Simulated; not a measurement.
# CaO (Fm-3m): Ti_Ca, q = +1

Wanted: the geometry of Ti_Ca at charge +1 in CaO (Fm-3m), and the states that it brings. We take a cell of 54 host atoms with 1 Ca taken out and 1 Ti put in.

Method: plane-wave PAW DFT, r2SCAN; relaxation and single points of a defect supercell at fixed charge in a uniform background.

## 1. Starting point

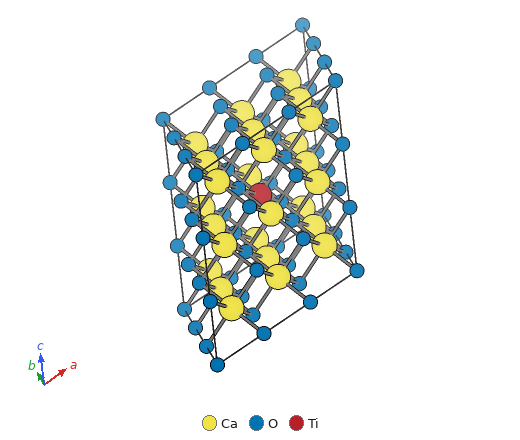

Start, viewed slightly off an axis; calcium yellow, oxygen blue, titanium red. Bonds to atoms that aren't drawn are left out. Some periodic images of atoms are drawn too.

The cell holds 54 atoms: 26 Ca, 27 O and 1 Ti. Its edges and angles: a = 10.173 Å, b = 10.173 Å, c = 10.173 Å, α = 60.0°, β = 60.0°, γ = 60.0°. It derives from CaO (space group Fm-3m). Nearest the centre at fractional (0.667, 0.667, 0.333): Ti51 at 0.00 Å, O28 at 2.40 Å, O44 at 2.40 Å, O32 at 2.40 Å, O34 at 2.40 Å, O46 at 2.40 Å, O50 at 2.40 Å, Ca21 at 3.39 Å. The cell carries charge +1.

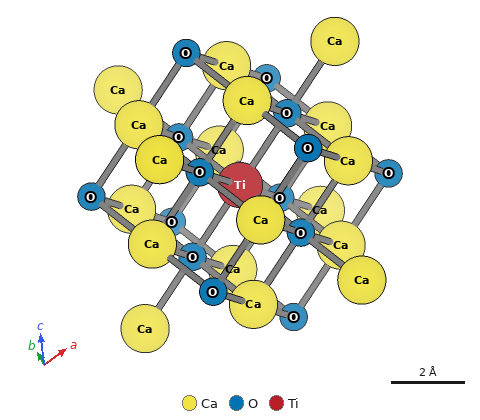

The atoms within 5 Å of the centre.

The host's dielectric constants go in as inputs: 3.85 for the electrons alone, 16.67 with the ions, computed on the host (DFPT, PBEsol, on the r2SCAN cell), and a cell off the functional's own equilibrium shifts the ionic part.

The cell's shortest repeat is 10.2 Å.

The total moment is held at 1 μB.

## 2. Relaxation, r2SCAN

Each atom starts 0.05 Å or so off its site in a random direction: a symmetric start keeps its symmetry, and would miss off-centre moves and Jahn–Teller distortions. Forces are taken at one point at (¼, ¼, ¼). The cell holds 1 electron fewer than the neutral one, with a uniform background that keeps it neutral on the whole. The electron count is odd, so at least one spin is unpaired; this run locks the moment at 1 μB.

qp1_M1.relax/input.yaml

```yaml
crystal:
  lattice:
    - [0.0, 7.19307716, 7.19307716]
    - [7.19307716, 0.0, 7.19307716]
    - [7.19307716, 7.19307716, 0.0]
  atoms:
    - { symbol: Ca, position: [0.0, 0.0, 0.0] }
    - { symbol: O, position: [0.16666667, 0.16666667, 0.16666667] }
    - { symbol: Ca, position: [0.0, 0.0, 0.33333333] }
    - { symbol: O, position: [0.16666667, 0.16666667, 0.5] }
    - { symbol: Ca, position: [0.0, 0.0, 0.66666667] }
    - { symbol: O, position: [0.16666667, 0.16666667, 0.83333333] }
    - { symbol: Ca, position: [0.0, 0.33333333, 0.0] }
    - { symbol: O, position: [0.16666667, 0.5, 0.16666667] }
    - { symbol: Ca, position: [0.0, 0.33333333, 0.33333333] }
    - { symbol: O, position: [0.16666667, 0.5, 0.5] }
    - { symbol: Ca, position: [0.0, 0.33333333, 0.66666667] }
    - { symbol: O, position: [0.16666667, 0.5, 0.83333333] }
    - { symbol: Ca, position: [0.0, 0.66666667, 0.0] }
    - { symbol: O, position: [0.16666667, 0.83333333, 0.16666667] }
    - { symbol: Ca, position: [0.0, 0.66666667, 0.33333333] }
    - { symbol: O, position: [0.16666667, 0.83333333, 0.5] }
    - { symbol: Ca, position: [0.0, 0.66666667, 0.66666667] }
    - { symbol: O, position: [0.16666667, 0.83333333, 0.83333333] }
    - { symbol: Ca, position: [0.33333333, 0.0, 0.0] }
    - { symbol: O, position: [0.5, 0.16666667, 0.16666667] }
    - { symbol: Ca, position: [0.33333333, 0.0, 0.33333333] }
    - { symbol: O, position: [0.5, 0.16666667, 0.5] }
    - { symbol: Ca, position: [0.33333333, 0.0, 0.66666667] }
    - { symbol: O, position: [0.5, 0.16666667, 0.83333333] }
    - { symbol: Ca, position: [0.33333333, 0.33333333, 0.0] }
    - { symbol: O, position: [0.5, 0.5, 0.16666667] }
    - { symbol: Ca, position: [0.33333333, 0.33333333, 0.33333333] }
    - { symbol: O, position: [0.5, 0.5, 0.5] }
    - { symbol: Ca, position: [0.33333333, 0.33333333, 0.66666667] }
    - { symbol: O, position: [0.5, 0.5, 0.83333333] }
    - { symbol: Ca, position: [0.33333333, 0.66666667, 0.0] }
    - { symbol: O, position: [0.5, 0.83333333, 0.16666667] }
    - { symbol: Ca, position: [0.33333333, 0.66666667, 0.33333333] }
    - { symbol: O, position: [0.5, 0.83333333, 0.5] }
    - { symbol: Ca, position: [0.33333333, 0.66666667, 0.66666667] }
    - { symbol: O, position: [0.5, 0.83333333, 0.83333333] }
    - { symbol: Ca, position: [0.66666667, 0.0, 0.0] }
    - { symbol: O, position: [0.83333333, 0.16666667, 0.16666667] }
    - { symbol: Ca, position: [0.66666667, 0.0, 0.33333333] }
    - { symbol: O, position: [0.83333333, 0.16666667, 0.5] }
    - { symbol: Ca, position: [0.66666667, 0.0, 0.66666667] }
    - { symbol: O, position: [0.83333333, 0.16666667, 0.83333333] }
    - { symbol: Ca, position: [0.66666667, 0.33333333, 0.0] }
    - { symbol: O, position: [0.83333333, 0.5, 0.16666667] }
    - { symbol: Ca, position: [0.66666667, 0.33333333, 0.33333333] }
    - { symbol: O, position: [0.83333333, 0.5, 0.5] }
    - { symbol: Ca, position: [0.66666667, 0.33333333, 0.66666667] }
    - { symbol: O, position: [0.83333333, 0.5, 0.83333333] }
    - { symbol: Ca, position: [0.66666667, 0.66666667, 0.0] }
    - { symbol: O, position: [0.83333333, 0.83333333, 0.16666667] }
    - { symbol: Ti, position: [0.66666667, 0.66666667, 0.33333333], spin: 1.0 }
    - { symbol: O, position: [0.83333333, 0.83333333, 0.5] }
    - { symbol: Ca, position: [0.66666667, 0.66666667, 0.66666667] }
    - { symbol: O, position: [0.83333333, 0.83333333, 0.83333333] }
  host:
    repeats: [3, 3, 3]
    atoms:
      - { symbol: Ca, position: [0.0, 0.0, 0.0] }
      - { symbol: O, position: [0.5, 0.5, 0.5] }
total_charge: 1
basis:
  ecutwfc: 500
  xc_grid: 2
hamiltonian:
  xc: r2scan
  pseudopotentials: { kind: paw, paw: { folder: soft_1 } }
kpoints:
  mp_grid: { grid: [1, 1, 1], shift: [0.25, 0.25, 0.25] }
magnetization:
  spin_polarized: true
  initial_magnetization: 1
  spin_locking: { lock_magnetization: hard }
scf:
  occupations: { method: fixed }
  max_iter: 60
output:
  forces: true
  charged_corrections:
    epsilon: 3.85
    static_epsilon: 16.67
    defect_position: [0.666667, 0.666667, 0.333333]
relax:
  f_tol: 0.02
  max_steps: 80
  random_displacement: { amplitude: 0.05, seed: 6071 }
checkpoint:
  write: "../qp1_M1.relax.run"
  compress: false
  write_wavefunctions: true
  write_every: 100000
```

Command:

```sh
> dft run input.yaml --threads 4 --pin off --max-ram 15073MiB --backend cpu --events-out ev --progress --plain --runs-dir out
```

Numbers of over 12 decimals in the logs are rounded to 6 here.

Log:

```text
[... repeated set-up lines and file paths are left out, and long positions are rounded to six places ...]
Warning: This run holds its total moment fixed (magnetization.spin_locking.lock_magnetization: hard) and mixes its density by anderson or broyden (scf.mixing.algorithm, typed or taken by auto). [...]
Engine: dft, x86_64-unknown-linux-gnu
Pseudopotentials: kind: paw
Pseudopotential: Ca, paw, valence charge 10, recommended cutoff 500 eV (meta_gga), soft_1/Ca.paw
Pseudopotential: O, paw, valence charge 6, recommended cutoff 500 eV (meta_gga), soft_1/O.paw
Pseudopotential: Ti, paw, valence charge 12, recommended cutoff 500 eV (meta_gga), soft_1/Ti.paw
Functional definition: r2SCAN
  parameter k0 = 0.174
  parameter k1 = 0.065
  parameter a1 = 4.9479
  exchange = r2scan_x(k0 = k0, k1 = k1, a1 = a1)
  correlation = r2scan_c
Crystal: 54 atoms, lattice volume = 744.345 Å³
Basis set: ecut = 500 eV, 18883 PW (Γ), exchange–correlation on 150×150×150 points (8 copies of the dense FFT grid, shifted against one another)
Bands: 271, of which v1, the nominal top of the filled ones, is band 217 counted from 1 (216 counted from 0)
Symmetry: 1 space group operations
k-points: 1
Non-local potential: Ca, projectors of the file, l = 0: 3, l = 1: 2, l = 2: 2
Non-local potential: O, projectors of the file, l = 0: 2, l = 1: 2, l = 2: 1
Non-local potential: Ti, projectors of the file, l = 0: 3, l = 1: 2, l = 2: 3, l = 3: 1
PAW form: soft (Blöchl's): semilocal exchange-correlation on the pseudo side does not see the compensation charge
PAW frozen core: Ca, regenerated for the run's functional (the file was generated under x = pbe(κ = 0.804, μ = 0.219515), c = pbe(β = 0.066725))
PAW frozen core: O, regenerated for the run's functional (the file was generated under x = pbe(κ = 0.804, μ = 0.219515), c = pbe(β = 0.066725))
PAW frozen core: Ti, regenerated for the run's functional (the file was generated under x = pbe(κ = 0.804, μ = 0.219515), c = pbe(β = 0.066725))
PAW one-centre angular grid: Ca, 302 points (default); XC on 160 Gauss nodes
PAW one-centre angular grid: O, 302 points (default); XC on 160 Gauss nodes
PAW one-centre angular grid: Ti, 590 points (default); XC on 160 Gauss nodes
Initial density: superposition of atomic densities (chi_scale 0.1, normalization cell, long waves kept (reshape's long-wave potential 0.12 eV rms))
Starting moments: Σ|m| = 1 μB on 1 of 54 sites
Initial wavefunctions: pseudopotential atomic-orbital guess
Functional: x = r2scan, c = r2scan; τ floored in thin density (d = 2e-4 eV/Å³)
SCF iter   1: F=—  HF=-65336.636737 eV  |F-HF|=—  |Δ(HF+E_count)|=         —  Δρ=4.73e-2 (↑4.73e-2 ↓4.25e-2)  dr2=6.83e1  dr2_τ=4.08e-1  dr2_m=5.13e-1  M=1.000 μB ∫|m|=1.149 μB  β_m=1.20  ethr=3.10e-3  ⟨swp⟩=6.5  Hψ=1982  notcnv=0  defer=107
preconditioner: auto → Resta (q_TF=auto, 2.493 Å⁻¹)  ε∞=3.1  [insulator: Δε(μ)=0.046 eV  Ē_g=17.951 eV  n_scr=180 (ndim 8)  ℏωp=26.3 eV  f_vac=0.000  ε∞_Penn≈3.1]
spin=Collinear: Resta preconditioning applied to the charge; magnetization (m = ρ↑ − ρ↓) channel mixes plain (no charge-response kernel on spin).
SCF iter   2: F=—  HF=-65328.958511 eV  |F-HF|=—  |Δ(HF+E_count)|=    7.68e0  Δρ=2.42e-2 (↑2.42e-2 ↓2.09e-2)  dr2=1.27e1  dr2_τ=2.60e-1  dr2_m=6.17e-1  M=1.000 μB ∫|m|=1.257 μB  β_m=1.20  ethr=3.10e-3  ⟨swp⟩=5.0  Hψ=1600  notcnv=0  defer=102  κ⁻¹=1.0e0(r=1)
SCF iter   3: F=—  HF=-65328.563904 eV  |F-HF|=—  |Δ(HF+E_count)|=   3.95e-1  Δρ=1.37e-2 (↑1.33e-2 ↓1.37e-2)  dr2=5.77e0  dr2_τ=5.68e-2  dr2_m=5.43e-2  M=1.000 μB ∫|m|=1.215 μB  β_m=1.20  ethr=2.94e-3  ⟨swp⟩=2.0  Hψ=955  notcnv=0  defer=100  κ⁻¹=8.0e-2(r=2)
SCF iter   4: F=—  HF=-65329.455852 eV  |F-HF|=—  |Δ(HF+E_count)|=   8.92e-1  Δρ=7.88e-3 (↑7.84e-3 ↓7.88e-3)  dr2=1.94e0  dr2_τ=2.40e-2  dr2_m=4.53e-3  M=1.000 μB ∫|m|=1.191 μB  β_m=1.20  ethr=1.33e-3  ⟨swp⟩=2.5  Hψ=925  notcnv=0  defer=105  κ⁻¹=2.1e-2(r=3)
SCF iter   5: F=—  HF=-65330.007779 eV  |F-HF|=—  |Δ(HF+E_count)|=   5.52e-1  Δρ=3.29e-3 (↑3.29e-3 ↓3.27e-3)  dr2=1.98e-1  dr2_τ=5.10e-3  dr2_m=1.19e-3  M=1.000 μB ∫|m|=1.206 μB  β_m=1.20  ethr=4.48e-4  ⟨swp⟩=3.0  Hψ=955  notcnv=0  defer=104  κ⁻¹=2.1e-3(r=4)
SCF iter   6: F=—  HF=-65330.042475 eV  |F-HF|=—  |Δ(HF+E_count)|=   3.47e-2  Δρ=2.15e-3 (↑2.15e-3 ↓2.09e-3)  dr2=7.53e-2  dr2_τ=1.98e-3  dr2_m=3.83e-4  M=1.000 μB ∫|m|=1.203 μB  β_m=1.20  ethr=4.58e-5  ⟨swp⟩=2.5  Hψ=517  notcnv=0  defer=105  κ⁻¹=6.1e-4(r=5)
SCF iter   7: F=—  HF=-65330.065612 eV  |F-HF|=—  |Δ(HF+E_count)|=   2.31e-2  Δρ=6.81e-4 (↑6.81e-4 ↓5.06e-4)  dr2=5.13e-3  dr2_τ=1.38e-4  dr2_m=3.11e-4  M=1.000 μB ∫|m|=1.202 μB  β_m=1.20  ethr=1.74e-5  ⟨swp⟩=3.0  Hψ=883  notcnv=0  defer=105  κ⁻¹=8.3e-5(r=6)
SCF iter   8: F=—  HF=-65330.069803 eV  |F-HF|=—  |Δ(HF+E_count)|=   4.19e-3  Δρ=4.73e-4 (↑4.73e-4 ↓3.33e-4)  dr2=1.74e-3  dr2_τ=5.15e-5  dr2_m=5.77e-5  M=1.000 μB ∫|m|=1.201 μB  β_m=1.20  ethr=1.19e-6  ⟨swp⟩=2.5  Hψ=931  notcnv=0  defer=105  κ⁻¹=8.9e-6(r=7)
SCF iter   9: F=—  HF=-65330.070972 eV  |F-HF|=—  |Δ(HF+E_count)|=   1.17e-3  Δρ=4.30e-4 (↑4.30e-4 ↓2.74e-4)  dr2=1.33e-3  dr2_τ=2.61e-5  dr2_m=5.29e-5  M=1.000 μB ∫|m|=1.201 μB  β_m=1.20  ethr=4.02e-7  ⟨swp⟩=2.0  Hψ=879  notcnv=0  defer=105  κ⁻¹=1.6e-6(r=8)
SCF iter  10: F=—  HF=-65330.072486 eV  |F-HF|=—  |Δ(HF+E_count)|=   1.51e-3  Δρ=4.02e-4 (↑4.02e-4 ↓2.28e-4)  dr2=1.13e-3  dr2_τ=1.18e-5  dr2_m=5.39e-5  M=1.000 μB ∫|m|=1.200 μB  β_m=1.20  ethr=3.06e-7  ⟨swp⟩=3.0  Hψ=881  notcnv=0  defer=105  κ⁻¹=2.7e-6(r=8)
SCF iter  11: F=—  HF=-65330.072912 eV  |F-HF|=—  |Δ(HF+E_count)|=   4.26e-4  Δρ=3.96e-4 (↑3.96e-4 ↓2.29e-4)  dr2=1.10e-3  dr2_τ=1.12e-5  dr2_m=4.91e-5  M=1.000 μB ∫|m|=1.199 μB  β_m=1.20  ethr=2.60e-7  ⟨swp⟩=2.0  Hψ=879  notcnv=0  defer=105  κ⁻¹=1.4e-6(r=8)
SCF iter  12: F=—  HF=-65330.073990 eV  |F-HF|=—  |Δ(HF+E_count)|=   1.08e-3  Δρ=3.73e-4 (↑3.73e-4 ↓2.24e-4)  dr2=1.01e-3  dr2_τ=9.93e-6  dr2_m=4.05e-5  M=1.000 μB ∫|m|=1.197 μB  β_m=1.20  ethr=2.55e-7  ⟨swp⟩=3.0  Hψ=881  notcnv=0  defer=105  κ⁻¹=1.8e-6(r=8)
SCF iter  13: F=—  HF=-65330.076508 eV  |F-HF|=—  |Δ(HF+E_count)|=   2.52e-3  Δρ=3.21e-4 (↑3.21e-4 ↓1.85e-4)  dr2=6.91e-4  dr2_τ=9.81e-6  dr2_m=6.09e-5  M=1.000 μB ∫|m|=1.194 μB  β_m=1.20  ethr=2.33e-7  ⟨swp⟩=4.0  Hψ=1319  notcnv=0  defer=105  κ⁻¹=1.2e-5(r=8)
SCF iter  14: F=—  HF=-65330.075229 eV  |F-HF|=—  |Δ(HF+E_count)|=   1.28e-3  Δρ=3.61e-4 (↑3.61e-4 ↓1.66e-4)  dr2=6.09e-4  dr2_τ=1.65e-5  dr2_m=1.75e-4  M=1.000 μB ∫|m|=1.196 μB  β_m=1.20  ethr=1.60e-7  ⟨swp⟩=3.5  Hψ=1390  notcnv=0  defer=105  κ⁻¹=1.7e-5(r=8)
[...]
SCF iter   1: F=—  HF=-65331.982151 eV  |F-HF|=—  |Δ(HF+E_count)|=         —  Δρ=2.36e-4 (↑2.36e-4 ↓2.22e-4)  dr2=1.30e-3  dr2_τ=4.46e-3  dr2_m=1.22e-5  M=1.000 μB ∫|m|=1.146 μB  β_m=1.20  ethr=2.87e-6  ⟨swp⟩=5.0  Hψ=1183  notcnv=0  defer=105
SCF iter   2: F=—  HF=-65331.986960 eV  |F-HF|=—  |Δ(HF+E_count)|=   4.81e-3  Δρ=1.49e-4 (↑1.48e-4 ↓1.49e-4)  dr2=6.02e-4  dr2_τ=1.06e-5  dr2_m=2.09e-7  M=1.000 μB ∫|m|=1.146 μB  β_m=1.20  ethr=3.01e-7  ⟨swp⟩=2.0  Hψ=1017  notcnv=0  defer=105  κ⁻¹=1.0e0(r=1)
SCF iter   3: F=—  HF=-65331.986837 eV  |F-HF|=—  |Δ(HF+E_count)|=   1.23e-4  Δρ=8.22e-5 (↑8.22e-5 ↓8.11e-5)  dr2=1.71e-4  dr2_τ=3.25e-6  dr2_m=1.11e-7  M=1.000 μB ∫|m|=1.146 μB  β_m=1.20  ethr=1.39e-7  ⟨swp⟩=2.0  Hψ=545  notcnv=0  defer=105  κ⁻¹=3.1e-2(r=2)
SCF iter   4: F=—  HF=-65331.986824 eV  |F-HF|=—  |Δ(HF+E_count)|=   1.28e-5  Δρ=2.91e-5 (↑2.90e-5 ↓2.91e-5)  dr2=1.57e-5  dr2_τ=4.75e-7  dr2_m=1.49e-8  M=1.000 μB ∫|m|=1.146 μB  β_m=1.20  ethr=3.94e-8  ⟨swp⟩=2.0  Hψ=809  notcnv=0  defer=96  κ⁻¹=1.1e-3(r=3)
SCF iter   5: F=—  HF=-65331.988269 eV  |F-HF|=—  |Δ(HF+E_count)|=   1.44e-3  Δρ=1.38e-5 (↑1.38e-5 ↓1.38e-5)  dr2=3.49e-6  dr2_τ=1.08e-7  dr2_m=7.61e-9  M=1.000 μB ∫|m|=1.146 μB  β_m=1.20  ethr=3.63e-9  ⟨swp⟩=2.0  Hψ=642  notcnv=0  defer=96  κ⁻¹=3.0e-4(r=4)
SCF iter   6: F=—  HF=-65331.988269 eV  |F-HF|=—  |Δ(HF+E_count)|=   5.70e-7  Δρ=4.81e-6 (↑4.81e-6 ↓4.65e-6)  dr2=3.04e-7  dr2_τ=1.41e-8  dr2_m=2.93e-9  M=1.000 μB ∫|m|=1.146 μB  β_m=1.20  ethr=8.07e-10  ⟨swp⟩=2.0  Hψ=768  notcnv=0  defer=96  κ⁻¹=4.7e-5(r=5)
SCF iter   7: F=-65331.988270 eV  HF=-65331.988270 eV  |F-HF|=6.96e-8  |Δ(HF+E_count)|=   1.87e-7  Δρ=3.05e-6 (↑3.02e-6 ↓3.05e-6)  dr2=9.11e-8  dr2_τ=4.88e-9  dr2_m=5.58e-10  M=1.000 μB ∫|m|=1.146 μB  ethr=2.31e-11  ⟨swp⟩=3.0  Hψ=1416  notcnv=0
SCF 10 converged in 7 iterations: F = -65331.988270 eV  dr2 = 9.11e-8
relax step  10: F+E_penalty+E_count = -65331.98826965 eV  Δ(F+E_penalty+E_count) = -1.204e-3 eV  max|allowed force component| = 6.413e-3 eV/Å  Δτ_max = 0.0078 Å  (7 SCF iters, accepted)
NSCF: frozen V_eff on 1 k-points
the band table was solved once a step of the walk had ended and its energy, with any forces and stress, was formed, with the checks that follow a solve (2468 applications of the Hamiltonian). They found nothing against the state; [...]
iter 1 solved again at ethr=2.10e-11 eV; its pass at ethr=3.10e-3 eV (dr2=9.11e-8 eV) is discarded
SCF iter   1: F=—  HF=-65331.988270 eV  |F-HF|=—  |Δ(HF+E_count)|=         —  Δρ=3.05e-6 (↑3.02e-6 ↓3.05e-6)  dr2=9.11e-8  dr2_τ=4.89e-9  dr2_m=5.58e-10  M=1.000 μB ∫|m|=1.146 μB  β_m=1.20  ethr=2.10e-11  ⟨swp⟩=1.0  Hψ=1506  notcnv=0
SCF iter   2: F=-65331.988270 eV  HF=-65331.988270 eV  |F-HF|=4.52e-8  |Δ(HF+E_count)|=   3.34e-8  Δρ=2.26e-6 (↑2.26e-6 ↓2.20e-6)  dr2=5.22e-8  dr2_τ=2.57e-9  dr2_m=1.07e-10  M=1.000 μB ∫|m|=1.146 μB  ethr=2.10e-11  ⟨swp⟩=2.0  Hψ=983  notcnv=0
SCF 11 converged in 2 iterations: F = -65331.988270 eV  dr2 = 5.22e-8
NSCF: frozen V_eff on 1 k-points
the band table was solved once a step of the walk had ended and its energy, with any forces and stress, was formed, with the checks that follow a solve (1752 applications of the Hamiltonian). They found nothing against the state; [...]
SCF converged after 2 iterations
Stability not checked: this state was not tested for a lower state beside it, because the mixer in use, unlike msr1, does not test its closes by its own steps (another_mixer; see scf.mixing.algorithm and scf.lower_state_search)
Magnetization: 1.0000 μB (217.0000 up, 216.0000 down)
Absolute magnetization: 1.1429 μB (∫|ρ↑−ρ↓|, with the PAW one-centre terms)
Spin contamination: 0.0044 ħ² per cell (⟨S²⟩ above its minimum at these occupations)
Per-site moments (μB) at R_I (Å): [(-1.8523800884219544e-5, 0.968298), (-0.000182142, 0.985395), (0.000139983, 0.988817), [... 51 left out ...]
Free energy (F): -65331.988270 eV
Harris-Foulkes:  -65331.988270 eV  (|F-HF|=4.52e-8)
Internal energy: -65331.988270 eV  (E = F + TS)
E sigma→0 (E₀):  -65331.988270 eV
Fermi energy:    10.223156 (↑ 10.223156, ↓ 7.382650) eV
--- Per-component energies (eV) ---
  E_band       = -3155.052292
  E_kinetic    = 11521.258867
  E_local      = -24546.337916  (includes V_loc(G=0)·N_el)
  E_nonlocal   = 3781.407562
  E_hartree    = 8236.198936
  E_xc         = -5377.566787
  E_vxc        = -7659.534137  (∫ρ·V_xc dr)
  E_paw        = -28142.238845  (= ΣΔE_a)
  E_vpaw       = -3195.919359  (= ΣTr[D̂ρ^β])
  E_aug_tail   = 0.007179  (compensation charges beyond the density's cutoff)
  E_vtau       = 471.668221  (kinetic-family band-sum trace: ∫τ·v_τ [+ j·A + Jᵃ·Aᵃ] dr)
  E_ewald      = -30797.864096
  E_core_change = -6.853171  (= ΣΔE_core)
  E_smearing   = -0.000000  (= −TS)
  E_closure    = -0.000000  (closes the sum)
  E_deformation_potential = 19.260106  (in the stress; not in F)
  Σ components = -65331.988270   (vs F -65331.988270, Δ=0.00e0)
--- Forces (eV/Å), atoms counted from 1 ---
  atom   1  Ca     0.00244985     0.00098048     0.00543655
  atom   2  O      0.00126402     0.00146870    -0.00141782
  [... 25 atoms left out ...]
  atom  28  O      0.00190109     0.00194095    -0.00149299
  [... 3 atoms left out ...]
  atom  32  O     -0.00083159    -0.00014271     0.00024399
  atom  33  Ca     0.00025352     0.00084590     0.00110188
  atom  34  O     -0.00150495    -0.00036274    -0.00462102
  atom  35  Ca    -0.00075106     0.00050949    -0.00241935
  [... 8 atoms left out ...]
  atom  44  O      0.00208245     0.00124304     0.00220014
  atom  45  Ca    -0.00461454     0.00147957    -0.00130654
  atom  46  O      0.00080216     0.00238032    -0.00026373
  [... 3 atoms left out ...]
  atom  50  O     -0.00411608    -0.00087419    -0.00097852
  atom  51  Ti    -0.00100283     0.00055683    -0.00410375
  [... 3 atoms left out ...]
  max |Σ_I F_I| component: 5.13e-2 eV/Å
--- Charged-cell corrections in eV (Makov–Payne, q = +1.000 e, ε = 16.670) ---
  F (periodic)     = -65331.988270  (uncorrected; the corrections below are reported, never added to it)
  E_corr1          = +0.137647  (monopole, q²α_M/2εL)
  F Makov-Payne    = -65331.850622  (F + E_corr1; no measured alignment; for a localised charge, not one spread in a band: unchecked)
  no potential alignment in this run, which stands beside a crystal: run the host's input off dft write-host-input, and read the two finished runs by dft place-levels (neither reads a slab, a wire or a sheet, whose cell leaves a vacuum)
--- Band table (eV) ---
  k-point 0 ↑: bands = ["-50.1957", "-31.7776", "-31.7702", "-31.6535", [... 263 left out ...] "15.6196", "15.7602", "15.8031", "15.8326"]
  k-point 0 ↓: bands = ["-49.2366", "-31.7775", "-31.7702", "-31.6522", [... 263 left out ...] "15.6259", "15.7689", "15.8120", "15.8416"]
--- Relaxed structure (10 steps of the walk, 9 accepted, 0 SCFs on fresh bases) ---
  F+E_penalty+E_count = -65331.98826965 eV   max|allowed force component| = 6.413e-3 eV/Å
  atoms:
    - { symbol: Ca, position: [0.003567, 0.002785, -0.003130] }
    - { symbol: O, position: [0.166718, 0.165876, 0.165943] }
    [... 25 atoms left out ...]
    - { symbol: O, position: [0.524679, 0.523964, 0.475852] }
    [... 3 atoms left out ...]
    - { symbol: O, position: [0.510025, 0.822627, 0.177059] }
    - { symbol: Ca, position: [0.334296, 0.667481, 0.332145] }
    - { symbol: O, position: [0.510009, 0.822651, 0.490514] }
    - { symbol: Ca, position: [0.334318, 0.667489, 0.666182] }
    [... 8 atoms left out ...]
    - { symbol: O, position: [0.823362, 0.509277, 0.177066] }
    - { symbol: Ca, position: [0.668268, 0.333558, 0.332175] }
    - { symbol: O, position: [0.823274, 0.509330, 0.490361] }
    [... 3 atoms left out ...]
    - { symbol: O, position: [0.808693, 0.808001, 0.191654] }
    - { symbol: Ti, position: [0.666759, 0.665927, 0.333751] }
    [... 3 atoms left out ...]
```

The job ended after 4.8 min (4 threads of Intel Xeon Platinum 8559C (Emerald Rapids), shared host; peak memory 3.3 GiB; 18 min of CPU time).

(Part 1 of 2 ends here.)

[Logs are printed without paths, hosts, clocks, repeated set-up lines and the standing remarks that a program may print on its own settings, such as how far it seeks lower states.]

[Hosts, paths, dates, database ids (printed as entryN), source tags and the programs' standing remarks are cut or masked in the printed files.]

[A defect's name tells the site on which it was built; relaxed atoms can leave that site.]

[For some hosts the program warned that the k-mesh of the response run may be too coarse for force constants and the static dielectric constant; such warnings are not shown here.]
